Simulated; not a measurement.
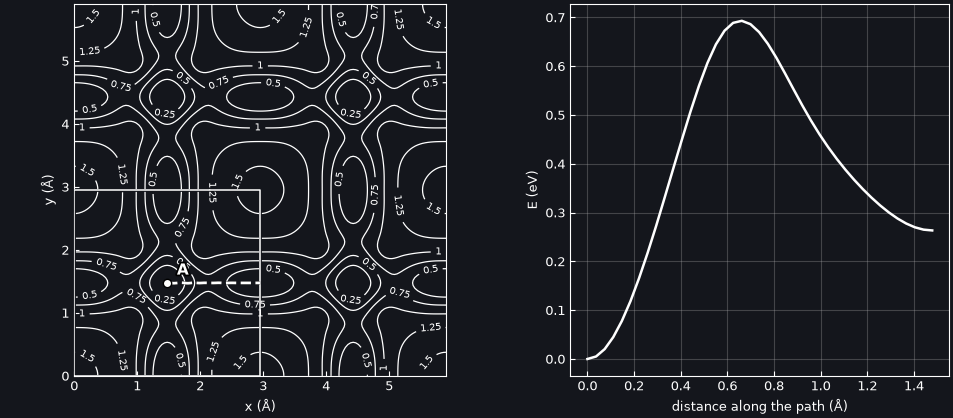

O on a Ta(100) slab cut from the Fm-3m phase, its upper half relaxed before the scan (3 atoms of substrate and one adsorbate in a 1 × 1 cell). O is moved over the surface cell; relaxed at each place: the height of the adsorbate's atoms; substrate rigid; the origin of the map has the adsorbate above Ta3. Places are given modulo a cell vector. The map is drawn in real space over the plane of the surface. The scan uses a 6 × 6 grid; 10 points were computed and 26 follow by symmetry. Energies: eV, counted from the lowest grid point. With one adsorbate in each 1 × 1 cell, its nearest image is 3.0 Å away, so neighbouring adsorbates interact. Theory: DFT PBEsol, scalar-relativistic, plane waves, PAW. Settings: cutoff 420 eV, k-mesh 9×9×1, gaussian smearing 0.1 eV, no spin polarisation.

Drawn: contour lines labelled in eV, a line along the lowest path, the outline of one cell of the 2 × 2 shown, the energy along the path at the right, the start A. Between grid points the surface is interpolated.

Describe the path and its barrier.

The easiest path leads from the well at a fourfold hollow over a second-layer Ta atom, (3/6, 3/6) of the cell vectors to the well at a bridge site between two Ta atoms, (0/6, 3/6) of the cell vectors, about 0.26 eV higher. Its highest point lies about 0.69 eV above the bottom of the first well on the interpolated surface, at about (0.72, 0.50) of the cell vectors. Seen from the upper well the barrier is about 0.43 eV. This is the barrier on the constrained surface; relaxing the other coordinates would change it.

PAW datasets: the set soft_1.

Run time: the run behind this (4 atoms in its input) took 7.9 min of wall time on one thread of Arm Neoverse V1. Command: `dft run input.yaml --threads 1 --pin off --max-ram 3072MiB --backend cpu --events-out ev --progress --plain --runs-dir out`. The host was shared, and the program was a development build.
